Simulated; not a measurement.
## Atomic calculation, with input and output: Se³⁺

The Se³⁺ ion in the configuration [Ar] 3d10 4s2 4p1 (4p1/2: 1). Computed at this level: Dirac Kohn-Sham, PBE, spin-unpolarised, spherical densities, point nucleus (the in-house radial solver).

## Input file
```
Z 34
configuration [Ar] 3d10 4s2 4p1
relativity Dirac
functional pbe,pbe
spin unpolarised
j_filling energy
nucleus point
c 137.035999084
```

Energies in input and log are in hartree, lengths in bohr.

## Log
```
1s1/2   1   2.0000        -460.76812304
2s1/2   1   2.0000         -60.38312262
2p1/2   1   2.0000         -54.30937818
2p3/2   1   4.0000         -52.77435697
3s1/2   1   2.0000          -9.17868712
3p1/2   1   2.0000          -7.10066801
3p3/2   1   4.0000          -6.88453712
3d3/2   1   4.0000          -3.30212068
3d5/2   1   6.0000          -3.26902732
4s1/2   1   2.0000          -1.81002968
4p1/2   1   1.0000          -1.35078204
4p3/2   1   0.0000          -1.32905401
Etot -2427.8442538842874
Ekin 2486.2063040715357
Encl -5821.254670333531
Eh 994.1000708013493
Exc -86.89595842364139
err 2.4957321127797985e-09
it 14
```

## Orbitals

```csv
orbital,occupation,energy (eV),⟨r⟩ (bohr),outer maximum (bohr)
1s,2,−12538.1,0.04408,0.0288
2s,2,−1643.1,0.1957,0.165
2p1/2,2,−1477.8,0.1685,0.130
2p3/2,4,−1436.1,0.1723,0.133
3s,2,−249.765,0.5736,0.502
3p1/2,2,−193.219,0.5819,0.495
3p3/2,4,−187.338,0.5924,0.503
3d3/2,4,−89.855,0.6240,0.451
3d5/2,6,−88.955,0.6282,0.454
4s,2,−49.253,1.640,1.45
4p1/2,1,−36.757,1.866,1.62
4p3/2,0,−36.165,1.892,1.65
```

## Slater integrals of the outer shells (hartree)

| integral | value |
| --- | --- |
| F0(4p1/2,4p1/2) | 0.4825 |
| F2(4p1/2,4p1/2) | 0.2564 |
| F0(4p1/2,4s1/2) | 0.5119 |
| G1(4p1/2,4s1/2) | 0.3463 |
| F0(4p1/2,3d5/2) | 0.6210 |
| F2(4p1/2,3d5/2) | 0.1385 |
| G1(4p1/2,3d5/2) | 0.0496 |
| G3(4p1/2,3d5/2) | 0.0451 |
| F0(4p1/2,3d3/2) | 0.6214 |
| F2(4p1/2,3d3/2) | 0.1377 |
| G1(4p1/2,3d3/2) | 0.0491 |
| G3(4p1/2,3d3/2) | 0.0447 |
| F0(4p1/2,4p3/2) | 0.4791 |
| F2(4p1/2,4p3/2) | 0.2547 |

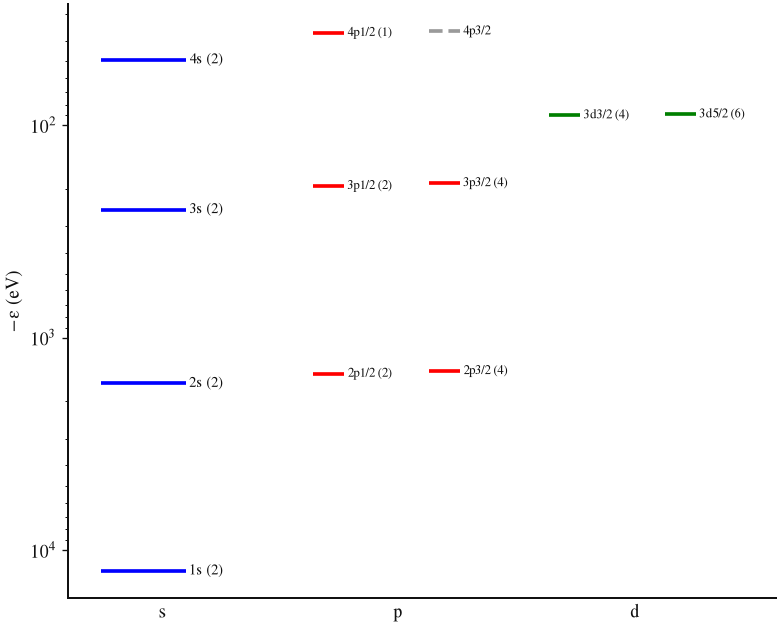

Figure 1. The occupied levels and a few empty ones, on a logarithmic scale of binding energy, are drawn by angular momentum (occupations in brackets, the lower j at the left of each column, empty levels dashed). The highest occupied level is 4p1/2 at −36.8 eV. The highest 6 occupied levels, from the top down, are 4p1/2 (−36.8 eV), 4s (−49.3 eV), 3d5/2 (−89.0 eV), 3d3/2 (−89.9 eV), 3p3/2 (−187.3 eV), 3p1/2 (−193.2 eV). The lowest empty level drawn is 4p3/2 at −36.2 eV. Spin-orbit splittings: 4p 0.591 eV, 3d 0.901 eV, 3p 5.88 eV, 2p 41.8 eV. The measured ionisation energy (NIST) is 42.9 eV; minus the highest level, 36.8 eV, lies 14 % below it, as is usual for a semilocal functional, whose potential decays too fast.

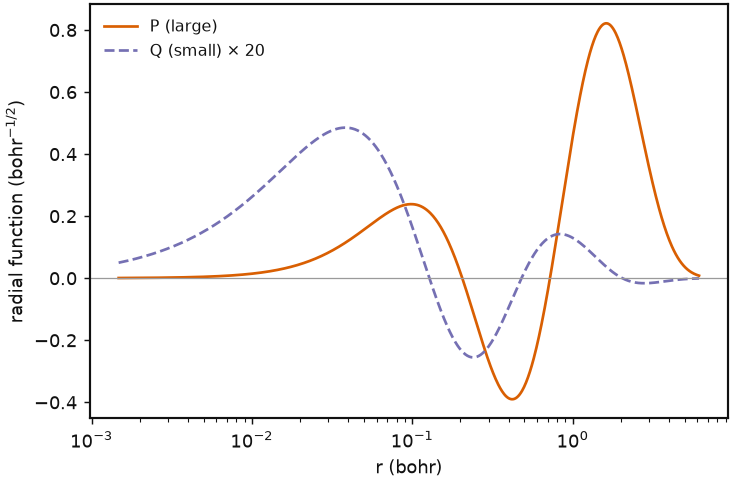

Figure 2. The large and small radial components of one occupied spinor. It is 4p1/2. The spinor has κ = 1: the large component has l = 1 and 2 radial nodes (r = 0.205 and 0.723 bohr), the small one has l = 0. The small component carries 0.0093 % of the norm; ⟨r⟩ = 1.87 bohr and the eigenvalue is −36.8 eV. The nodes of P give n − l − 1 and its extent picks the shell; Q has as many nodes as P for κ < 0 and one more for κ > 0.

## Key numbers

| quantity | value |
| --- | --- |
| outcome | converged |
| total energy | −2427.8443 hartree |
| kinetic energy | 2486.2063 hartree |
| electron–nucleus energy | −5821.2547 hartree |
| Hartree energy | 994.100071 hartree |
| exchange–correlation energy | −86.895958 hartree |
| radius at density 0.001 e/bohr³ | 3.27 bohr |
| SCF iterations | 14 |
| hardware | 1 CPU thread, shared host |

The run behind this took 0.11 s (wall time) on one thread (processor not recorded).
